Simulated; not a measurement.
**SF+ (triplet): from Hartree-Fock to the top rungs at distance F1–S2 = 1.652 Å, 6-31G**

How much of the correlation energy of SF+ (triplet) does each wave-function method recover here?

Method: 6-31G, core rule «outside noble gas», up to 6 orbitals frozen; program: unnamed code, Gaussian basis.

The runs, in order: UHF; CCSD(T) on ROHF; CCSD(T) on UHF; BCCD(T) on ROHF; CISD as a restricted active space (open shells left free, so some higher excitations enter); CCSDT(Q) on ROHF; CCSDT(Q) on UHF; CISDTQ; CCSDTQ on ROHF; CCSDTQ on UHF; CASSCF and MRCISD+Q, 4 electrons in 4 orbitals; CASSCF and NEVPT2, 4 electrons in 4 orbitals; CASSCF and MRCISD+Q, 12 electrons in 8 orbitals; CASSCF and NEVPT2, 12 electrons in 8 orbitals; Full CI.

23 further runs of the same task are left out: 7 for a known fault of the program, 11 that didn't finish, 5 set aside as unsound or not needed. Runs told in other sessions of the task aren't counted.

## Step 1: The geometry

The geometry derives from a PBE0/def2-TZVP stationary point (not a proven minimum). One bond is set to the value named and the two fragments are kept rigid.

2 atoms, charge 1, spin multiplicity 3.

Atoms are counted from 1 here; the program's logs count them from 0.

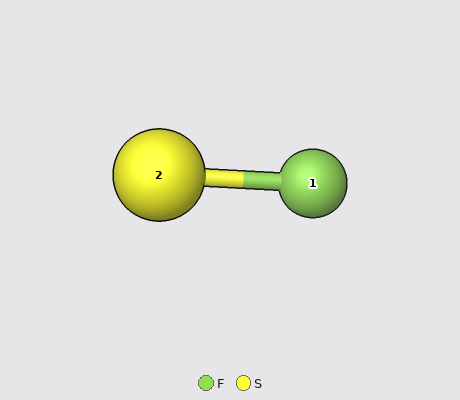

The structure; fluorine green, sulfur yellow; atoms are numbered from 1 in the order of the file.

Coordinates:

| atom | x (Å) | y (Å) | z (Å) |
| --- | --- | --- | --- |
| F1 | 0.00000 | 0.00000 | 0.00000 |
| S2 | 0.00000 | 0.00000 | 1.65200 |

In the tables R marks a restricted open-shell determinant and U an unrestricted one; 'pair' is the active space of 4 electrons in 4 orbitals; 'valence' is the active space of 12 electrons in 8 orbitals; energies count from the table's Hartree-Fock row.

## Step 2: UHF

File in.yaml:

```yaml
crystal:
  periodic: [false, false, false]
  atoms:
    - {symbol: F, position_ang: [0.000000, 0.000000, 0.000000]}
    - {symbol: S, position_ang: [0.000000, 0.000000, 1.652000]}
basis:
  gaussian: {orbitals: 6-31G}
total_charge: 1
magnetization: {spin_polarized: true, initial_magnetization: 2}
hamiltonian: {xc: hf}
output: {orbitals: {seedname: orbitals}}
```

Launch:

```
$ dft run in.yaml --threads 1 --pin off --events-out ev --progress --plain --max-ram 2393MiB
```

Log:

```text
Functional definition: HF
  name "HF"
  cite "Fock, Z. Phys. 61, 126 (1930) doi:10.1007/BF01340294"
  parent pbe
  exchange = exact_x
  correlation = 0
218 factors; integrals over basis functions are off by at most 2.1e-4 eV
mean field evaluation 1: about -13504.1170 eV, gradient 3.8e1 eV
mean field evaluation 2: about -13504.1303 eV, gradient 3.8e1 eV
mean field evaluation 4: about -13509.5690 eV, gradient 2.4e0 eV
mean field evaluation 8: about -13509.7342 eV, gradient 3.1e-1 eV
mean field evaluation 16: about -13509.7461 eV, gradient 2.0e-5 eV
mean field evaluation 32: about -13504.1705 eV, gradient 4.0e1 eV
mean field -13509.74611114 eV, -496.4740123495 hartree, gradient 2.0e-5 eV, S^2 2.032221; 0 other end points of the search recorded, 0 dependent functions left out
reference -13509.74611114 eV, -496.4740123495 hartree; 13, 11 occupied and 9, 11 virtual orbitals, 218 factors
Total energy: -13509.74611114 eV, -496.4740123495 hartree
```

It took 0.15 s on 1 thread of Arm Neoverse V1, shared host.

From the report: ⟨S²⟩ of the determinant 2.032 (pure triplet: 2.00).

## Step 3: CCSD(T) on ROHF

File in.yaml:

```yaml
crystal:
  periodic: [false, false, false]
  atoms:
    - {symbol: F, position_ang: [0.000000, 0.000000, 0.000000]}
    - {symbol: S, position_ang: [0.000000, 0.000000, 1.652000]}
basis:
  gaussian: {orbitals: 6-31G}
total_charge: 1
magnetization: {spin_polarized: false, initial_magnetization: 2}
correlation: {method: ccsd_t, electrons: outside_noble_gas}
output: {forces: true}
```

Launched as before.

Log, shortened:

```text
Functional definition: HF
  name "HF"
  cite "Fock, Z. Phys. 61, 126 (1930) doi:10.1007/BF01340294"
  parent pbe
[...]
218 factors; integrals over basis functions are off by at most 2.1e-4 eV
[...]
mean field -13509.63134707 eV, -496.4697948477 hartree, gradient 2.1e-6 eV, S^2 2.000000; 0 other end points of the search recorded, 0 dependent functions left out
6 core orbitals not correlated: weight in the atoms' cores, before any rotation towards them, 1.000 or more for the frozen orbitals, at most 0.000 for the correlated occupied ones
reference -13509.63134707 eV, -496.4697948477 hartree; 7, 5 occupied and 9, 11 virtual orbitals, 218 factors
second order -4.56575451 eV of doubles, -0.05286811 eV of singles
cycle   1  -4.42898492 eV  change    1.9e-1 eV  update   1.0e-1
[...]
cycle  13  -4.77465731 eV  change   -1.3e-6 eV  update   2.0e-6
perturbative correction -0.11799827 eV, -0.0043363563 hartree
[...]
Total energy: -13514.52400264 eV, -496.6495966237 hartree
Atom 0 at     0.000000     0.000000     0.000000 Å, force    -0.000000    -0.000000    -1.299739 eV/Å
Atom 1 at     0.000000     0.000000     1.652000 Å, force    -0.000000    -0.000000     1.299738 eV/Å
Dipole moment:     0.000000     0.000000     0.654141 e Å
```

It took 0.66 s on 1 thread of Arm Neoverse V1, shared host.

From the report: correlation -4.8927 eV; T1 0.037; largest double amplitude 0.11.

## Step 4: CCSD(T) on UHF

in.yaml: that of step 3 with these lines changed.

```diff
@@ -8,3 +8,3 @@
 total_charge: 1
-magnetization: {spin_polarized: false, initial_magnetization: 2}
+magnetization: {spin_polarized: true, initial_magnetization: 2}
 correlation: {method: ccsd_t, electrons: outside_noble_gas}
```

Same command.

Log, shortened:

```text
Functional definition: HF
  name "HF"
  cite "Fock, Z. Phys. 61, 126 (1930) doi:10.1007/BF01340294"
  parent pbe
[...]
218 factors; integrals over basis functions are off by at most 2.1e-4 eV
[...]
mean field -13509.74611114 eV, -496.4740123495 hartree, gradient 5.9e-6 eV, S^2 2.032221; 0 other end points of the search recorded, 0 dependent functions left out
6 core orbitals not correlated: weight in the atoms' cores, before any rotation towards them, 1.000 or more for the frozen orbitals, at most 0.000 for the correlated occupied ones
reference -13509.74611114 eV, -496.4740123495 hartree; 7, 5 occupied and 9, 11 virtual orbitals, 218 factors
second order -4.45807145 eV of doubles, -0.00000000 eV of singles
cycle   1  -4.29807803 eV  change    1.6e-1 eV  update   9.6e-2
[...]
cycle  13  -4.66656698 eV  change   -3.6e-7 eV  update   1.0e-6
perturbative correction -0.10859635 eV, -0.0039908423 hartree
[...]
Total energy: -13514.52127447 eV, -496.6494963653 hartree
Atom 0 at     0.000000     0.000000     0.000000 Å, force     0.000000     0.000000    -1.267496 eV/Å
Atom 1 at     0.000000     0.000000     1.652000 Å, force     0.000000    -0.000000     1.267496 eV/Å
Dipole moment:     0.000000     0.000000     0.655458 e Å
```

It took 0.75 s on 1 thread of Arm Neoverse V1, shared host.

From the report: ⟨S²⟩ of the determinant 2.032 (pure triplet: 2.00); correlation -4.7752 eV; T1 0.038; largest double amplitude 0.11.

## Step 5: BCCD(T) on ROHF

File in.yaml:

```yaml
crystal:
  periodic: [false, false, false]
  atoms:
    - {symbol: F, position_ang: [0.000000, 0.000000, 0.000000]}
    - {symbol: S, position_ang: [0.000000, 0.000000, 1.652000]}
basis:
  gaussian: {orbitals: 6-31G}
total_charge: 1
magnetization: {spin_polarized: false, initial_magnetization: 2}
correlation: {method: bccd_t, electrons: outside_noble_gas}
```

The command is unchanged.

Log, shortened:

```text
Functional definition: HF
  name "HF"
  cite "Fock, Z. Phys. 61, 126 (1930) doi:10.1007/BF01340294"
  parent pbe
[...]
218 factors; integrals over basis functions are off by at most 2.1e-4 eV
[...]
mean field -13509.63134707 eV, -496.4697948477 hartree, gradient 2.1e-6 eV, S^2 2.000000; 0 other end points of the search recorded, 0 dependent functions left out
6 core orbitals not correlated: weight in the atoms' cores, before any rotation towards them, 1.000 or more for the frozen orbitals, at most 0.000 for the correlated occupied ones
reference -13509.63134707 eV, -496.4697948477 hartree; 7, 5 occupied and 9, 11 virtual orbitals, 218 factors
second order -4.56575451 eV of doubles, -0.05286811 eV of singles
cycle   1  -4.43919619 eV  change    1.8e-1 eV  update   1.0e-1
[...]
cycle  13  -4.70616313 eV  change    1.6e-6 eV  update   2.7e-6
perturbative correction -0.19351181 eV, -0.0071114278 hartree
Total energy: -13514.53102200 eV, -496.6498545805 hartree
```

Wall time 0.6 s (1 thread of Arm Neoverse V1, shared host).

From the report: correlation -4.8997 eV; largest double amplitude 0.10.

## Step 6: CISD as a restricted active space (open shells left free, so some higher excitations enter)

in.yaml: that of step 5 with these lines changed.

```diff
@@ -9,2 +9,2 @@
 magnetization: {spin_polarized: false, initial_magnetization: 2}
-correlation: {method: bccd_t, electrons: outside_noble_gas}
+correlation: {active_space: {ras: {orbitals: [5, 2, 9], electrons: 12, max_holes: 2, max_particles: 2}, fixed_orbitals: true}}
```

Launched as before.

Log:

```text
Functional definition: HF
  name "HF"
  cite "Fock, Z. Phys. 61, 126 (1930) doi:10.1007/BF01340294"
  parent pbe
  exchange = exact_x
  correlation = 0
218 factors; integrals over basis functions are off by at most 2.1e-4 eV
mean field evaluation 1: about -13503.6597 eV, gradient 5.4e1 eV
mean field evaluation 2: about -13503.6702 eV, gradient 5.4e1 eV
mean field evaluation 4: about -13508.8170 eV, gradient 1.7e1 eV
mean field evaluation 8: about -13509.6310 eV, gradient 2.2e-1 eV
mean field evaluation 16: about -13502.9368 eV, gradient 1.7e1 eV
mean field -13509.63134707 eV, -496.4697948477 hartree, gradient 2.1e-6 eV, S^2 2.000000; 0 other end points of the search recorded, 0 dependent functions left out
reference -13509.63134707 eV, -496.4697948477 hartree; 13, 11 occupied and 9, 11 virtual orbitals, 218 factors
state -13514.17338962 eV, -496.6367118328 hartree
Total energy: -13514.17338962 eV, -496.6367118328 hartree
```

Run time: 0.87 s. Hardware: 1 thread of Arm Neoverse V1, shared host.

From the report: 4,794 determinants.

## Step 7: CCSDT(Q) on ROHF

in.yaml: that of step 6 with these lines changed.

```diff
@@ -9,2 +9,2 @@
 magnetization: {spin_polarized: false, initial_magnetization: 2}
-correlation: {active_space: {ras: {orbitals: [5, 2, 9], electrons: 12, max_holes: 2, max_particles: 2}, fixed_orbitals: true}}
+correlation: {method: ccsdt_q, electrons: outside_noble_gas}
```

Same command.

Log, shortened:

```text
Functional definition: HF
  name "HF"
  cite "Fock, Z. Phys. 61, 126 (1930) doi:10.1007/BF01340294"
  parent pbe
[...]
390 factors; integrals over basis functions are off by at most 2.7e-8 eV
[...]
mean field -13509.63151575 eV, -496.4698010466 hartree, gradient 2.1e-6 eV, S^2 2.000000; 0 other end points of the search recorded, 0 dependent functions left out
6 core orbitals not correlated: weight in the atoms' cores, before any rotation towards them, 1.000 or more for the frozen orbitals, at most 0.000 for the correlated occupied ones
reference -13509.63151575 eV, -496.4698010466 hartree; 7, 5 occupied and 9, 11 virtual orbitals, 390 factors
second order -4.56582967 eV of doubles, -0.05286915 eV of singles
cycle   1  -4.42903880 eV  change    1.9e-1 eV  update   1.1e-1
[...]
cycle  16  -4.92531851 eV  change   -6.6e-7 eV  update   6.7e-7
perturbative correction -0.01529645 eV, -0.0005621342 hartree
Total energy: -13514.57213071 eV, -496.6513652974 hartree
```

Wall time 4.4 s (1 thread of Arm Neoverse V1, shared host).

From the report: correlation -4.9406 eV; T1 0.036; largest double amplitude 0.11.

## Step 8: CCSDT(Q) on UHF

in.yaml: that of step 7 with these lines changed.

```diff
@@ -8,3 +8,3 @@
 total_charge: 1
-magnetization: {spin_polarized: false, initial_magnetization: 2}
+magnetization: {spin_polarized: true, initial_magnetization: 2}
 correlation: {method: ccsdt_q, electrons: outside_noble_gas}
```

The command is unchanged.

Log, shortened:

```text
Functional definition: HF
  name "HF"
  cite "Fock, Z. Phys. 61, 126 (1930) doi:10.1007/BF01340294"
  parent pbe
[...]
390 factors; integrals over basis functions are off by at most 2.7e-8 eV
[...]
mean field -13509.74627600 eV, -496.4740184081 hartree, gradient 5.8e-6 eV, S^2 2.032217; 0 other end points of the search recorded, 0 dependent functions left out
6 core orbitals not correlated: weight in the atoms' cores, before any rotation towards them, 1.000 or more for the frozen orbitals, at most 0.000 for the correlated occupied ones
reference -13509.74627600 eV, -496.4740184081 hartree; 7, 5 occupied and 9, 11 virtual orbitals, 390 factors
second order -4.45815985 eV of doubles, -0.00000000 eV of singles
cycle   1  -4.29813979 eV  change    1.6e-1 eV  update   1.0e-1
[...]
cycle  17  -4.81148400 eV  change   -5.2e-7 eV  update   7.4e-7
perturbative correction -0.02302914 eV, -0.0008463051 hartree
Total energy: -13514.58078914 eV, -496.6516834889 hartree
```

It took 4.2 s on 1 thread of Arm Neoverse V1, shared host.

From the report: ⟨S²⟩ of the determinant 2.032 (pure triplet: 2.00); correlation -4.8345 eV; T1 0.037; largest double amplitude 0.11.

## Step 9: CISDTQ

File in.yaml:

```yaml
crystal:
  periodic: [false, false, false]
  atoms:
    - {symbol: F, position_ang: [0.000000, 0.000000, 0.000000]}
    - {symbol: S, position_ang: [0.000000, 0.000000, 1.652000]}
basis:
  gaussian: {orbitals: 6-31G}
total_charge: 1
magnetization: {spin_polarized: false, initial_magnetization: 2}
correlation: {active_space: {ras: {orbitals: [5, 2, 9], electrons: 12, max_holes: 4, max_particles: 4}, fixed_orbitals: true}}
```

Same command.

Log:

```text
Functional definition: HF
  name "HF"
  cite "Fock, Z. Phys. 61, 126 (1930) doi:10.1007/BF01340294"
  parent pbe
  exchange = exact_x
  correlation = 0
218 factors; integrals over basis functions are off by at most 2.1e-4 eV
mean field evaluation 1: about -13503.6597 eV, gradient 5.4e1 eV
mean field evaluation 2: about -13503.6702 eV, gradient 5.4e1 eV
mean field evaluation 4: about -13508.8170 eV, gradient 1.7e1 eV
mean field evaluation 8: about -13509.6310 eV, gradient 2.2e-1 eV
mean field evaluation 16: about -13502.9368 eV, gradient 1.7e1 eV
mean field -13509.63134707 eV, -496.4697948477 hartree, gradient 2.1e-6 eV, S^2 2.000000; 0 other end points of the search recorded, 0 dependent functions left out
reference -13509.63134707 eV, -496.4697948477 hartree; 13, 11 occupied and 9, 11 virtual orbitals, 218 factors
state -13514.55738100 eV, -496.6508232557 hartree
Total energy: -13514.55738100 eV, -496.6508232557 hartree
```

Run time: 16 s. Hardware: 1 thread of Arm Neoverse V1, shared host.

From the report: 530,804 determinants.

## Step 10: CCSDTQ on ROHF

in.yaml: that of step 9 with these lines changed.

```diff
@@ -9,2 +9,2 @@
 magnetization: {spin_polarized: false, initial_magnetization: 2}
-correlation: {active_space: {ras: {orbitals: [5, 2, 9], electrons: 12, max_holes: 4, max_particles: 4}, fixed_orbitals: true}}
+correlation: {method: ccsdtq, electrons: outside_noble_gas}
```

Launched as before.

Log, shortened:

```text
Functional definition: HF
  name "HF"
  cite "Fock, Z. Phys. 61, 126 (1930) doi:10.1007/BF01340294"
  parent pbe
[...]
390 factors; integrals over basis functions are off by at most 2.7e-8 eV
[...]
mean field -13509.63151575 eV, -496.4698010466 hartree, gradient 2.1e-6 eV, S^2 2.000000; 0 other end points of the search recorded, 0 dependent functions left out
6 core orbitals not correlated: weight in the atoms' cores, before any rotation towards them, 1.000 or more for the frozen orbitals, at most 0.000 for the correlated occupied ones
reference -13509.63151575 eV, -496.4698010466 hartree; 7, 5 occupied and 9, 11 virtual orbitals, 390 factors
second order -4.56582967 eV of doubles, -0.05286915 eV of singles
cycle   1  -4.42903880 eV  change    1.9e-1 eV  update   1.1e-1
[...]
cycle  20  -4.94046207 eV  change    6.5e-7 eV  update   3.9e-7
Total energy: -13514.57197782 eV, -496.6513596790 hartree
```

Wall time 60 s (1 thread of Arm Neoverse V1, shared host); peak memory 0.6 GiB.

From the report: correlation -4.9405 eV; T1 0.035; largest double amplitude 0.11.

## Step 11: CCSDTQ on UHF

in.yaml: that of step 10 with these lines changed.

```diff
@@ -8,3 +8,3 @@
 total_charge: 1
-magnetization: {spin_polarized: false, initial_magnetization: 2}
+magnetization: {spin_polarized: true, initial_magnetization: 2}
 correlation: {method: ccsdtq, electrons: outside_noble_gas}
```

Launched as before.

Log, shortened:

```text
Functional definition: HF
  name "HF"
  cite "Fock, Z. Phys. 61, 126 (1930) doi:10.1007/BF01340294"
  parent pbe
[...]
390 factors; integrals over basis functions are off by at most 2.7e-8 eV
[...]
mean field -13509.74627600 eV, -496.4740184081 hartree, gradient 5.8e-6 eV, S^2 2.032217; 0 other end points of the search recorded, 0 dependent functions left out
6 core orbitals not correlated: weight in the atoms' cores, before any rotation towards them, 1.000 or more for the frozen orbitals, at most 0.000 for the correlated occupied ones
reference -13509.74627600 eV, -496.4740184081 hartree; 7, 5 occupied and 9, 11 virtual orbitals, 390 factors
second order -4.45815985 eV of doubles, -0.00000000 eV of singles
cycle   1  -4.29813979 eV  change    1.6e-1 eV  update   1.0e-1
[...]
cycle  20  -4.82593310 eV  change   -6.6e-7 eV  update   4.3e-7
Total energy: -13514.57220910 eV, -496.6513681785 hartree
```

It took 65 s on 1 thread of Arm Neoverse V1, shared host; peak memory 0.6 GiB.

From the report: ⟨S²⟩ of the determinant 2.032 (pure triplet: 2.00); correlation -4.8259 eV; T1 0.036; largest double amplitude 0.11.

## Step 12: CASSCF and MRCISD+Q, 4 electrons in 4 orbitals

File in.yaml:

```yaml
crystal:
  periodic: [false, false, false]
  atoms:
    - {symbol: F, position_ang: [0.000000, 0.000000, 0.000000]}
    - {symbol: S, position_ang: [0.000000, 0.000000, 1.652000]}
basis:
  gaussian: {orbitals: 6-31G}
total_charge: 1
magnetization: {spin_polarized: false, initial_magnetization: 2}
correlation: {method: fic_mrcisd_q, electrons: outside_noble_gas, active_space: {window: {electrons: 4, orbitals: 4}}}
```

Same command.

Log, shortened:

```text
Functional definition: HF
  name "HF"
  cite "Fock, Z. Phys. 61, 126 (1930) doi:10.1007/BF01340294"
  parent pbe
[...]
218 factors; integrals over basis functions are off by at most 2.1e-4 eV
[...]
mean field -13509.63134707 eV, -496.4697948477 hartree, gradient 2.1e-6 eV, S^2 2.000000; 0 other end points of the search recorded, 0 dependent functions left out
reference -13509.63134707 eV, -496.4697948477 hartree; 13, 11 occupied and 9, 11 virtual orbitals, 218 factors
state -13510.69783327 eV, -496.5089874929 hartree
contracted CI cycle   1: correlation 0.00000000 eV, 0.0000000000 hartree, residual 1.92e1 eV
contracted CI cycle   2: correlation -3.27766548 eV, -0.1204519847 hartree, residual 3.54e0 eV
contracted CI cycle   3: correlation -3.48947501 eV, -0.1282358413 hartree, residual 1.39e0 eV
contracted CI cycle   4: correlation -3.52916392 eV, -0.1296943820 hartree, residual 6.62e-1 eV
contracted CI cycle   5: correlation -3.53910023 eV, -0.1300595346 hartree, residual 3.08e-1 eV
contracted CI cycle   6: correlation -3.54053849 eV, -0.1301123897 hartree, residual 9.67e-2 eV
contracted CI cycle   7: correlation -3.54067120 eV, -0.1301172666 hartree, residual 2.99e-2 eV
contracted CI cycle   8: correlation -3.54068506 eV, -0.1301177759 hartree, residual 9.37e-3 eV
contracted CI cycle   9: correlation -3.54068632 eV, -0.1301178224 hartree, residual 3.25e-3 eV
contracted CI cycle  10: correlation -3.54068651 eV, -0.1301178293 hartree, residual 1.14e-3 eV
state -13510.69783327 eV, -496.5089874929 hartree; corrected -13514.45858844 eV, -496.6471926963 hartree
Total energy: -13514.45858844 eV, -496.6471926963 hartree
```

It took 0.63 s on 1 thread of Arm Neoverse V1, shared host.

From the report: 10 determinants; active occupations 1.93, 1.00, 1.00, 0.07.

## Step 13: CASSCF and NEVPT2, 4 electrons in 4 orbitals

in.yaml: that of step 12 with these lines changed.

```diff
@@ -9,2 +9,2 @@
 magnetization: {spin_polarized: false, initial_magnetization: 2}
-correlation: {method: fic_mrcisd_q, electrons: outside_noble_gas, active_space: {window: {electrons: 4, orbitals: 4}}}
+correlation: {method: sc_nevpt2, electrons: outside_noble_gas, active_space: {window: {electrons: 4, orbitals: 4}}}
```

Same command.

Log:

```text
Functional definition: HF
  name "HF"
  cite "Fock, Z. Phys. 61, 126 (1930) doi:10.1007/BF01340294"
  parent pbe
  exchange = exact_x
  correlation = 0
218 factors; integrals over basis functions are off by at most 2.1e-4 eV
mean field evaluation 1: about -13503.6597 eV, gradient 5.4e1 eV
mean field evaluation 2: about -13503.6702 eV, gradient 5.4e1 eV
mean field evaluation 4: about -13508.8170 eV, gradient 1.7e1 eV
mean field evaluation 8: about -13509.6310 eV, gradient 2.2e-1 eV
mean field evaluation 16: about -13502.9368 eV, gradient 1.7e1 eV
mean field -13509.63134707 eV, -496.4697948477 hartree, gradient 2.1e-6 eV, S^2 2.000000; 0 other end points of the search recorded, 0 dependent functions left out
reference -13509.63134707 eV, -496.4697948477 hartree; 13, 11 occupied and 9, 11 virtual orbitals, 218 factors
state -13510.69783327 eV, -496.5089874929 hartree
state -13510.69783327 eV, -496.5089874929 hartree; corrected -13514.16984669 eV, -496.6365816326 hartree
Total energy: -13514.16984669 eV, -496.6365816326 hartree
```

Run time: 0.24 s. Hardware: 1 thread of Arm Neoverse V1, shared host.

From the report: 10 determinants; active occupations 1.93, 1.00, 1.00, 0.07.

[end of part 1 of 2]
